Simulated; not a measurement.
**H_i (antibonding, by N) in GaN (F-43m), charge −1**

Aim: the structure, spin and electronic states of H_i (antibonding, by N) in GaN (F-43m) with charge −1. The model is a cell of 54 host atoms with 1 H put in.

Calculated with an electronic-structure code; plane-wave PAW DFT, r2SCAN; relaxation and single points of a defect supercell at fixed charge in a uniform background.

**1. Set-up**

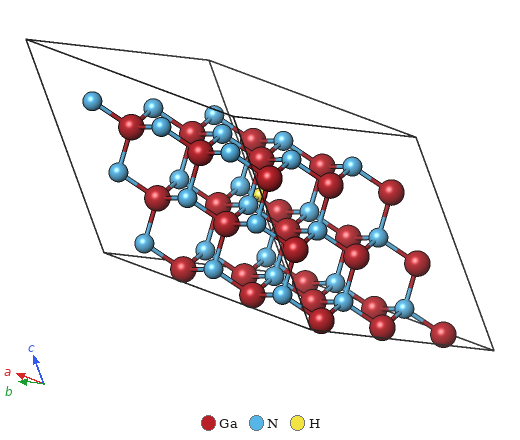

The starting structure, seen from a free direction (gallium red, nitrogen blue, hydrogen yellow).

The cell holds 55 atoms: 27 Ga, 27 N and 1 H. Cell: a = 9.542 Å, b = 9.542 Å, c = 9.542 Å, α = 60.0°, β = 60.0°, γ = 60.0°. It derives from GaN (space group F-43m). Nearest the centre at fractional (0.461, 0.284, 0.461): H55 at 0.00 Å, N28 at 1.03 Å, Ga29 at 1.88 Å, Ga45 at 1.88 Å, Ga27 at 1.88 Å, N40 at 2.41 Å, N24 at 2.41 Å, N22 at 2.41 Å. The cell carries charge −1.

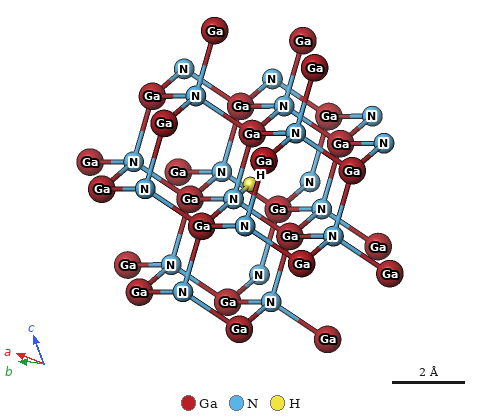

The atoms within 5 Å of the centre.

As a file:

```xyz
55
Lattice="0.0000 6.7473 6.7473 6.7473 0.0000 6.7473 6.7473 6.7473 0.0000" Properties=species:S:1:pos:R:3 pbc="T T T"
Ga    0.0000    0.0000    0.0000
N     1.1245    1.1245    1.1245
Ga    2.2491    2.2491    0.0000
N     3.3736    3.3736    1.1245
Ga    4.4982    4.4982    0.0000
N     5.6227    5.6227    1.1245
Ga    2.2491    0.0000    2.2491
N     3.3736    1.1245    3.3736
Ga    4.4982    2.2491    2.2491
N     5.6227    3.3736    3.3736
Ga    6.7473    4.4982    2.2491
N     7.8718    5.6227    3.3736
Ga    4.4982    0.0000    4.4982
N     5.6227    1.1245    5.6227
Ga    6.7473    2.2491    4.4982
N     7.8718    3.3736    5.6227
Ga    8.9964    4.4982    4.4982
N    10.1209    5.6227    5.6227
Ga    0.0000    2.2491    2.2491
N     1.1245    3.3736    3.3736
Ga    2.2491    4.4982    2.2491
N     3.3736    5.6227    3.3736
Ga    4.4982    6.7473    2.2491
N     5.6227    7.8718    3.3736
Ga    2.2491    2.2491    4.4982
N     3.3736    3.3736    5.6227
Ga    4.4982    4.4982    4.4982
N     5.6227    5.6227    5.6227
Ga    6.7473    6.7473    4.4982
N     7.8718    7.8718    5.6227
Ga    4.4982    2.2491    6.7473
N     5.6227    3.3736    7.8718
Ga    6.7473    4.4982    6.7473
N     7.8718    5.6227    7.8718
Ga    8.9964    6.7473    6.7473
N    10.1209    7.8718    7.8718
Ga    0.0000    4.4982    4.4982
N     1.1245    5.6227    5.6227
Ga    2.2491    6.7473    4.4982
N     3.3736    7.8718    5.6227
Ga    4.4982    8.9964    4.4982
N     5.6227   10.1209    5.6227
Ga    2.2491    4.4982    6.7473
N     3.3736    5.6227    7.8718
Ga    4.4982    6.7473    6.7473
N     5.6227    7.8718    7.8718
Ga    6.7473    8.9964    6.7473
N     7.8718   10.1209    7.8718
Ga    4.4982    4.4982    8.9964
N     5.6227    5.6227   10.1209
Ga    6.7473    6.7473    8.9964
N     7.8718    7.8718   10.1209
Ga    8.9964    8.9964    8.9964
N    10.1209   10.1209   10.1209
H     5.0281    6.2174    5.0281
```

Screening for the image-charge correction: ε∞ = 6.00, ε0 = 10.56, computed on the host (DFPT, PBEsol, on the r2SCAN cell), and a cell off the functional's own equilibrium shifts the ionic part.

The cell's shortest repeat is 9.5 Å.

**2. Relaxing the atoms, r2SCAN**

Random displacements of about 0.05 Å break the site symmetry at the start, so that the relaxation can reach a distorted minimum if there is one. Forces are taken on a 2×2×2 shifted mesh. The cell holds 1 electron more than the neutral one, with a uniform background that keeps it neutral on the whole.

qm1.relax/input.yaml reads:

```yaml
crystal:
  lattice:
    - [0.0, 6.74729083, 6.74729083]
    - [6.74729083, 0.0, 6.74729083]
    - [6.74729083, 6.74729083, 0.0]
  atoms:
    - { symbol: Ga, position: [0.0, 0.0, 0.0] }
    - { symbol: "N", position: [0.08333333, 0.08333333, 0.08333333] }
    - { symbol: Ga, position: [0.0, 0.0, 0.33333333] }
    - { symbol: "N", position: [0.08333333, 0.08333333, 0.41666667] }
    - { symbol: Ga, position: [0.0, 0.0, 0.66666667] }
    - { symbol: "N", position: [0.08333333, 0.08333333, 0.75] }
    - { symbol: Ga, position: [0.0, 0.33333333, 0.0] }
    - { symbol: "N", position: [0.08333333, 0.41666667, 0.08333333] }
    - { symbol: Ga, position: [0.0, 0.33333333, 0.33333333] }
    - { symbol: "N", position: [0.08333333, 0.41666667, 0.41666667] }
    - { symbol: Ga, position: [0.0, 0.33333333, 0.66666667] }
    - { symbol: "N", position: [0.08333333, 0.41666667, 0.75] }
    - { symbol: Ga, position: [0.0, 0.66666667, 0.0] }
    - { symbol: "N", position: [0.08333333, 0.75, 0.08333333] }
    - { symbol: Ga, position: [0.0, 0.66666667, 0.33333333] }
    - { symbol: "N", position: [0.08333333, 0.75, 0.41666667] }
    - { symbol: Ga, position: [0.0, 0.66666667, 0.66666667] }
    - { symbol: "N", position: [0.08333333, 0.75, 0.75] }
    - { symbol: Ga, position: [0.33333333, 0.0, 0.0] }
    - { symbol: "N", position: [0.41666667, 0.08333333, 0.08333333] }
    - { symbol: Ga, position: [0.33333333, 0.0, 0.33333333] }
    - { symbol: "N", position: [0.41666667, 0.08333333, 0.41666667] }
    - { symbol: Ga, position: [0.33333333, 0.0, 0.66666667] }
    - { symbol: "N", position: [0.41666667, 0.08333333, 0.75] }
    - { symbol: Ga, position: [0.33333333, 0.33333333, 0.0] }
    - { symbol: "N", position: [0.41666667, 0.41666667, 0.08333333] }
    - { symbol: Ga, position: [0.33333333, 0.33333333, 0.33333333] }
    - { symbol: "N", position: [0.41666667, 0.41666667, 0.41666667] }
    - { symbol: Ga, position: [0.33333333, 0.33333333, 0.66666667] }
    - { symbol: "N", position: [0.41666667, 0.41666667, 0.75] }
    - { symbol: Ga, position: [0.33333333, 0.66666667, 0.0] }
    - { symbol: "N", position: [0.41666667, 0.75, 0.08333333] }
    - { symbol: Ga, position: [0.33333333, 0.66666667, 0.33333333] }
    - { symbol: "N", position: [0.41666667, 0.75, 0.41666667] }
    - { symbol: Ga, position: [0.33333333, 0.66666667, 0.66666667] }
    - { symbol: "N", position: [0.41666667, 0.75, 0.75] }
    - { symbol: Ga, position: [0.66666667, 0.0, 0.0] }
    - { symbol: "N", position: [0.75, 0.08333333, 0.08333333] }
    - { symbol: Ga, position: [0.66666667, 0.0, 0.33333333] }
    - { symbol: "N", position: [0.75, 0.08333333, 0.41666667] }
    - { symbol: Ga, position: [0.66666667, 0.0, 0.66666667] }
    - { symbol: "N", position: [0.75, 0.08333333, 0.75] }
    - { symbol: Ga, position: [0.66666667, 0.33333333, 0.0] }
    - { symbol: "N", position: [0.75, 0.41666667, 0.08333333] }
    - { symbol: Ga, position: [0.66666667, 0.33333333, 0.33333333] }
    - { symbol: "N", position: [0.75, 0.41666667, 0.41666667] }
    - { symbol: Ga, position: [0.66666667, 0.33333333, 0.66666667] }
    - { symbol: "N", position: [0.75, 0.41666667, 0.75] }
    - { symbol: Ga, position: [0.66666667, 0.66666667, 0.0] }
    - { symbol: "N", position: [0.75, 0.75, 0.08333333] }
    - { symbol: Ga, position: [0.66666667, 0.66666667, 0.33333333] }
    - { symbol: "N", position: [0.75, 0.75, 0.41666667] }
    - { symbol: Ga, position: [0.66666667, 0.66666667, 0.66666667] }
    - { symbol: "N", position: [0.75, 0.75, 0.75] }
    - { symbol: H, position: [0.460735, 0.284462, 0.460735] }
  host:
    repeats: [3, 3, 3]
    atoms:
      - { symbol: Ga, position: [0.0, 0.0, 0.0] }
      - { symbol: "N", position: [0.25, 0.25, 0.25] }
total_charge: -1
basis:
  ecutwfc: 500
  xc_grid: 2
hamiltonian:
  xc: r2scan
  pseudopotentials: { kind: paw, paw: { folder: soft_1 } }
kpoints:
  mp_grid: { grid: [2, 2, 2], shift: [0.5, 0.5, 0.5] }
scf:
  occupations: { method: fixed }
  max_iter: 80
output:
  forces: true
  charged_corrections:
    epsilon: 6.0
    static_epsilon: 10.56
    defect_position: [0.460735, 0.284462, 0.460735]
relax:
  f_tol: 0.02
  max_steps: 80
  random_displacement: { amplitude: 0.05, seed: 86 }
checkpoint:
  write: "../qm1.relax.run"
  compress: false
  write_wavefunctions: true
  write_every: 100000
```

Launch:

```bash
dft run input.yaml --threads 4 --pin off --max-ram 15073MiB --backend cpu --events-out ev --progress --plain --runs-dir out
```

Numbers of over 12 decimals in the logs are rounded to 6 here.

What it wrote:

```text
[... repeated set-up lines and file paths are left out, and long positions are rounded to six places ...]
Engine: dft, aarch64-unknown-linux-gnu
Pseudopotentials: kind: paw
Pseudopotential: Ga, paw, valence charge 13, recommended cutoff 500 eV (meta_gga), soft_1/Ga.paw
Pseudopotential: N, paw, valence charge 5, recommended cutoff 500 eV (meta_gga), soft_1/N.paw
Pseudopotential: H, paw, valence charge 1, recommended cutoff 500 eV (meta_gga), soft_1/H.paw
Functional definition: r2SCAN
  parameter k0 = 0.174
  parameter k1 = 0.065
  parameter a1 = 4.9479
  exchange = r2scan_x(k0 = k0, k1 = k1, a1 = a1)
  correlation = r2scan_c
Crystal: 55 atoms, lattice volume = 614.353 Å³
Basis set: ecut = 500 eV, 15593 PW (Γ), exchange–correlation on 144×144×144 points (8 copies of the dense FFT grid, shifted against one another)
Bands: 299, of which v1, the nominal top of the filled ones, is band 244 counted from 1 (243 counted from 0)
Symmetry: 1 space group operations
k-points: 4 of 8 (time reversal used)
Non-local potential: Ga, projectors of the file, l = 0: 2, l = 1: 2, l = 2: 3, l = 3: 1
Non-local potential: N, projectors of the file, l = 0: 2, l = 1: 2, l = 2: 1
Non-local potential: H, projectors of the file, l = 0: 2, l = 1: 1
PAW form: soft (Blöchl's): semilocal exchange-correlation on the pseudo side does not see the compensation charge
PAW frozen core: Ga, regenerated for the run's functional (the file was generated under x = pbe(κ = 0.804, μ = 0.219515), c = pbe(β = 0.066725))
PAW frozen core: N, regenerated for the run's functional (the file was generated under x = pbe(κ = 0.804, μ = 0.219515), c = pbe(β = 0.066725))
PAW one-centre angular grid: Ga, 590 points (default); XC on 160 Gauss nodes
PAW one-centre angular grid: N, 302 points (default); XC on 160 Gauss nodes
PAW one-centre angular grid: H, 302 points (default); XC on 160 Gauss nodes
Initial density: superposition of atomic densities (chi_scale 0.1, normalization cell, long waves kept (reshape's long-wave potential 0.04 eV rms))
Initial wavefunctions: pseudopotential atomic-orbital guess
Functional: x = r2scan, c = r2scan; τ floored in thin density (d = 2e-4 eV/Å³)
SCF iter   1: F=—  HF=-112771.469192 eV  |F-HF|=—  |Δ(HF+E_count)|=         —  Δρ=1.10e-1  dr2=6.50e1  dr2_τ=8.03e0  ethr=3.10e-3  ⟨swp⟩=4.2  Hψ=3155  notcnv=0  defer=201
preconditioner: auto → Resta (q_TF=auto, 2.626 Å⁻¹)  ε∞=4.5  [insulator: Δε(μ)=0.584 eV  Ē_g=17.733 eV  n_scr=168 (ndim 8)  ℏωp=33.1 eV  f_vac=0.000  ε∞_Penn≈4.5]
SCF iter   2: F=—  HF=-112758.515580 eV  |F-HF|=—  |Δ(HF+E_count)|=    1.30e1  Δρ=4.93e-2  dr2=8.47e0  dr2_τ=1.02e0  ethr=3.10e-3  ⟨swp⟩=3.0  Hψ=2314  notcnv=0  defer=210
SCF iter   3: F=—  HF=-112759.732269 eV  |F-HF|=—  |Δ(HF+E_count)|=    1.22e0  Δρ=1.77e-2  dr2=1.38e0  dr2_τ=9.15e-2  ethr=1.74e-3  ⟨swp⟩=2.0  Hψ=1338  notcnv=0  defer=210
SCF iter   4: F=—  HF=-112759.721671 eV  |F-HF|=—  |Δ(HF+E_count)|=   1.06e-2  Δρ=3.26e-3  dr2=5.98e-2  dr2_τ=5.50e-3  ethr=2.84e-4  ⟨swp⟩=2.0  Hψ=1323  notcnv=0  defer=211
SCF iter   5: F=—  HF=-112759.733408 eV  |F-HF|=—  |Δ(HF+E_count)|=   1.17e-2  Δρ=2.31e-3  dr2=1.73e-2  dr2_τ=9.28e-4  ethr=1.22e-5  ⟨swp⟩=3.0  Hψ=2320  notcnv=0  defer=212
SCF iter   6: F=—  HF=-112759.731631 eV  |F-HF|=—  |Δ(HF+E_count)|=   1.78e-3  Δρ=7.69e-4  dr2=3.22e-3  dr2_τ=1.06e-4  ethr=3.54e-6  ⟨swp⟩=2.0  Hψ=1949  notcnv=0  defer=212
SCF iter   7: F=—  HF=-112759.731599 eV  |F-HF|=—  |Δ(HF+E_count)|=   3.18e-5  Δρ=1.96e-4  dr2=2.26e-4  dr2_τ=2.08e-5  ethr=6.60e-7  ⟨swp⟩=2.5  Hψ=2182  notcnv=0  defer=212
SCF iter   8: F=-112759.731575 eV  HF=-112759.731567 eV  |F-HF|=7.31e-6  |Δ(HF+E_count)|=   3.14e-5  Δρ=4.78e-5  dr2=8.74e-6  dr2_τ=3.21e-7  ethr=2.05e-9  ⟨swp⟩=3.0  Hψ=4632  notcnv=0
SCF 1 converged in 8 iterations: F = -112759.731575 eV  dr2 = 8.74e-6
  greatest PAW one-centre occupation: 0.995 electrons in one spin orbital (limit 2), on the Ga atom at site 26 (counted from 0), in its partial waves of l = 2
relax step   1: F+E_penalty+E_count = -112759.73157480 eV  Δ(F+E_penalty+E_count) = +0.000e0 eV  max|allowed force component| = 3.513e0 eV/Å  Δτ_max = 0.0000 Å  (8 SCF iters, dr2 threshold 1.00e-5 eV, accepted)
[... the SCF cycles and remarks between the steps are left out from here to the last step ...]
relax step   2: F+E_penalty+E_count = -112761.20228085 eV  Δ(F+E_penalty+E_count) = -1.471e0 eV  max|allowed force component| = 1.576e0 eV/Å  Δτ_max = 0.1064 Å  (6 SCF iters, dr2 threshold 1.00e-4 eV, accepted)
relax step   3: F+E_penalty+E_count = -112761.31893807 eV  Δ(F+E_penalty+E_count) = -1.167e-1 eV  max|allowed force component| = 3.756e0 eV/Å  Δτ_max = 0.1098 Å  (6 SCF iters, dr2 threshold 1.00e-4 eV, accepted)
relax step   4: F+E_penalty+E_count = -112761.68395846 eV  Δ(F+E_penalty+E_count) = -3.650e-1 eV  max|allowed force component| = 2.968e-1 eV/Å  Δτ_max = 0.1254 Å  (5 SCF iters, dr2 threshold 1.00e-4 eV, accepted)
relax step   5: F+E_penalty+E_count = -112761.70794389 eV  Δ(F+E_penalty+E_count) = -2.399e-2 eV  max|allowed force component| = 1.056e-1 eV/Å  Δτ_max = 0.0440 Å  (6 SCF iters, dr2 threshold 5.51e-6 eV, accepted)
relax step   6: F+E_penalty+E_count = -112761.72361538 eV  Δ(F+E_penalty+E_count) = -1.567e-2 eV  max|allowed force component| = 3.144e-1 eV/Å  Δτ_max = 0.0646 Å  (7 SCF iters, dr2 threshold 6.97e-7 eV, accepted)
relax step   7: F+E_penalty+E_count = -112761.80035560 eV  Δ(F+E_penalty+E_count) = -7.674e-2 eV  max|allowed force component| = 1.167e0 eV/Å  Δτ_max = 0.1965 Å  (7 SCF iters, dr2 threshold 1.25e-5 eV, accepted)
relax step   8: F+E_penalty+E_count = -112761.96408969 eV  Δ(F+E_penalty+E_count) = -1.637e-1 eV  max|allowed force component| = 1.470e0 eV/Å  Δτ_max = 0.1950 Å  (6 SCF iters, dr2 threshold 1.00e-4 eV, accepted)
relax step   9: F+E_penalty+E_count = -112762.12968596 eV  Δ(F+E_penalty+E_count) = -1.656e-1 eV  max|allowed force component| = 6.591e-1 eV/Å  Δτ_max = 0.1996 Å  (6 SCF iters, dr2 threshold 1.00e-4 eV, accepted)
relax step  10: F+E_penalty+E_count = -112762.17419285 eV  Δ(F+E_penalty+E_count) = -4.451e-2 eV  max|allowed force component| = 1.829e-1 eV/Å  Δτ_max = 0.0604 Å  (5 SCF iters, dr2 threshold 8.73e-5 eV, accepted)
relax step  11: F+E_penalty+E_count = -112762.18675335 eV  Δ(F+E_penalty+E_count) = -1.256e-2 eV  max|allowed force component| = 9.682e-2 eV/Å  Δτ_max = 0.0229 Å  (6 SCF iters, dr2 threshold 2.58e-6 eV, accepted)
relax step  12: F+E_penalty+E_count = -112762.18892843 eV  Δ(F+E_penalty+E_count) = -2.175e-3 eV  max|allowed force component| = 6.929e-2 eV/Å  Δτ_max = 0.0205 Å  (6 SCF iters, dr2 threshold 7.22e-7 eV, accepted)
relax step  13: F+E_penalty+E_count = -112762.18991294 eV  Δ(F+E_penalty+E_count) = -9.845e-4 eV  max|allowed force component| = 1.102e-2 eV/Å  Δτ_max = 0.0154 Å  (6 SCF iters, dr2 threshold 1.35e-6 eV, accepted)
iter 1 solved again at ethr=1.86e-11 eV; its pass at ethr=3.10e-3 eV (dr2=9.06e-8 eV) is discarded
SCF iter   1: F=—  HF=-112762.189913 eV  |F-HF|=—  |Δ(HF+E_count)|=         —  Δρ=3.87e-6  dr2=9.05e-8  dr2_τ=5.82e-9  ethr=1.86e-11  ⟨swp⟩=1.0  Hψ=3020  notcnv=0  defer=202
SCF iter   2: F=-112762.189913 eV  HF=-112762.189913 eV  |F-HF|=1.95e-8  |Δ(HF+E_count)|=   1.76e-8  Δρ=2.27e-6  dr2=3.26e-8  dr2_τ=1.01e-9  ethr=1.85e-11  ⟨swp⟩=4.0  Hψ=3501  notcnv=0
SCF 14 converged in 2 iterations: F = -112762.189913 eV  dr2 = 3.26e-8
relax step  14: F+E_penalty+E_count = -112762.18991298 eV  Δ(F+E_penalty+E_count) = -4.002e-8 eV  max|allowed force component| = 1.102e-2 eV/Å  Δτ_max = 0.0000 Å  (2 SCF iters, accepted)
NSCF: frozen V_eff on 4 k-points
the band table was solved once a step of the walk had ended and its energy, with any forces and stress, was formed, with the checks that follow a solve (4643 applications of the Hamiltonian). They found nothing against the state; [...]
iter 1 solved again at ethr=6.67e-12 eV; its pass at ethr=3.10e-3 eV (dr2=3.25e-8 eV) is discarded
SCF iter   1: F=—  HF=-112762.189913 eV  |F-HF|=—  |Δ(HF+E_count)|=         —  Δρ=2.27e-6  dr2=3.25e-8  dr2_τ=1.01e-9  ethr=6.67e-12  ⟨swp⟩=1.0  Hψ=3320  notcnv=0
SCF iter   2: F=-112762.189913 eV  HF=-112762.189913 eV  |F-HF|=8.79e-9  |Δ(HF+E_count)|=   1.44e-8  Δρ=1.55e-6  dr2=1.56e-8  dr2_τ=2.30e-10  ethr=6.67e-12  ⟨swp⟩=3.0  Hψ=3164  notcnv=0
SCF 15 converged in 2 iterations: F = -112762.189913 eV  dr2 = 1.56e-8
NSCF: frozen V_eff on 4 k-points
the band table was solved once a step of the walk had ended and its energy, with any forces and stress, was formed, with the checks that follow a solve (3551 applications of the Hamiltonian). They found nothing against the state; [...]
SCF converged after 2 iterations
Free energy (F): -112762.189913 eV
Harris-Foulkes:  -112762.189913 eV  (|F-HF|=8.79e-9)
Internal energy: -112762.189913 eV  (E = F + TS)
E sigma→0 (E₀):  -112762.189913 eV
Fermi energy:    12.228029 eV
--- Per-component energies (eV) ---
  E_band       = -386.623901
  E_kinetic    = 6537.739144
  E_local      = -38121.869830  (includes V_loc(G=0)·N_el)
  E_nonlocal   = -1433.833664
  E_hartree    = 24215.643788
  E_xc         = -3153.354423
  E_vxc        = -3816.967921  (∫ρ·V_xc dr)
  E_paw        = -57810.536230  (= ΣΔE_a)
  E_vpaw       = -12191.438297  (= ΣTr[D̂ρ^β])
  E_aug_tail   = 0.000435  (compensation charges beyond the density's cutoff)
  E_vtau       = 208.458754  (kinetic-family band-sum trace: ∫τ·v_τ [+ j·A + Jᵃ·Aᵃ] dr)
  E_ewald      = -42977.548120
  E_core_change = -18.431014  (= ΣΔE_core)
  E_smearing   = -0.000000  (= −TS)
  E_closure    = 0.000000  (closes the sum)
  E_deformation_potential = -18.137281  (in the stress; not in F)
  Σ components = -112762.189913   (vs F -112762.189913, Δ=0.00e0)
--- Forces (eV/Å), atoms counted from 1 ---
  atom   1  Ga    -0.00137452    -0.00080402     0.00043175
  atom   2  N      0.00025690    -0.00026586     0.00110373
  [... 19 atoms left out ...]
  atom  22  N      0.00019666     0.00320263     0.00129442
  atom  23  Ga    -0.00175092    -0.00024217     0.00537246
  atom  24  N      0.00614623     0.00474795    -0.00552418
  [... 2 atoms left out ...]
  atom  27  Ga     0.00255217     0.00419624     0.00185006
  atom  28  N     -0.00875455     0.00096899     0.00034369
  atom  29  Ga    -0.00002260    -0.00036395    -0.00034608
  [... 10 atoms left out ...]
  atom  40  N      0.00051002    -0.00265928    -0.00429256
  atom  41  Ga    -0.00203735    -0.00598592    -0.00041441
  [... 3 atoms left out ...]
  atom  45  Ga     0.00151472    -0.00120416    -0.00354985
  [... 9 atoms left out ...]
  atom  55  H      0.00119470    -0.00195481     0.00241009
  max |Σ_I F_I| component: 2.04e-3 eV/Å
--- Charged-cell corrections in eV (Makov–Payne, q = -1.000 e, ε = 10.560) ---
  F (periodic)     = -112762.189913  (uncorrected; the corrections below are reported, never added to it)
  E_corr1          = +0.231646  (monopole, q²α_M/2εL)
  F Makov-Payne    = -112761.958267  (F + E_corr1; no measured alignment; for a localised charge, not one spread in a band: unchecked)
  no potential alignment in this run, which stands beside a crystal: run the host's input off dft write-host-input, and read the two finished runs by dft place-levels (neither reads a slab, a wire or a sheet, whose cell leaves a vacuum)
--- Band table (eV) ---
  k-point 0: bands = ["-7.8826", "-7.1570", "-6.7652", "-6.6234", [... 291 left out ...] "19.0835", "19.6210", "19.6758", "19.7824"]
  k-point 1: bands = ["-7.8621", "-7.0532", "-6.8856", "-6.7346", [... 291 left out ...] "19.0759", "19.1940", "19.3276", "19.4199"]
  [... further k-points left out ...]
--- Relaxed structure (14 steps of the walk, 14 accepted, 0 SCFs on fresh bases) ---
  F+E_penalty+E_count = -112762.18991298 eV   max|allowed force component| = 1.102e-2 eV/Å
  atoms:
    - { symbol: Ga, position: [-0.001392, 0.005161, -0.001076] }
    - { symbol: N, position: [0.080682, 0.090655, 0.080963] }
    [... 19 atoms left out ...]
    - { symbol: N, position: [0.414044, 0.081836, 0.414301] }
    - { symbol: Ga, position: [0.331579, 0.001189, 0.666941] }
    - { symbol: N, position: [0.413954, 0.082110, 0.756290] }
    [... 2 atoms left out ...]
    - { symbol: Ga, position: [0.328200, 0.337490, 0.328491] }
    - { symbol: N, position: [0.450003, 0.315267, 0.450362] }
    - { symbol: Ga, position: [0.328302, 0.337939, 0.671681] }
    [... 10 atoms left out ...]
    - { symbol: N, position: [0.756137, 0.082080, 0.414173] }
    - { symbol: Ga, position: [0.666619, 0.001247, 0.666861] }
    [... 3 atoms left out ...]
    - { symbol: Ga, position: [0.671359, 0.337954, 0.328597] }
    [... 9 atoms left out ...]
    - { symbol: H, position: [0.493102, 0.185690, 0.493516] }
```

Wall time 12 min (4 threads of Arm Neoverse V1, shared host); peak memory 5.3 GiB.

(Part 1 of 2 ends here.)

[Logs are printed without paths, hosts, clocks, repeated set-up lines and the standing remarks that a program may print on its own settings, such as how far it seeks lower states.]

[Hosts, paths, dates, database ids (printed as entryN), source tags and the programs' standing remarks are cut or masked in the printed files.]

[A defect's name tells the site on which it was built; relaxed atoms can leave that site.]

[For some hosts the program warned that the k-mesh of the response run may be too coarse for force constants and the static dielectric constant; such warnings are not shown here.]
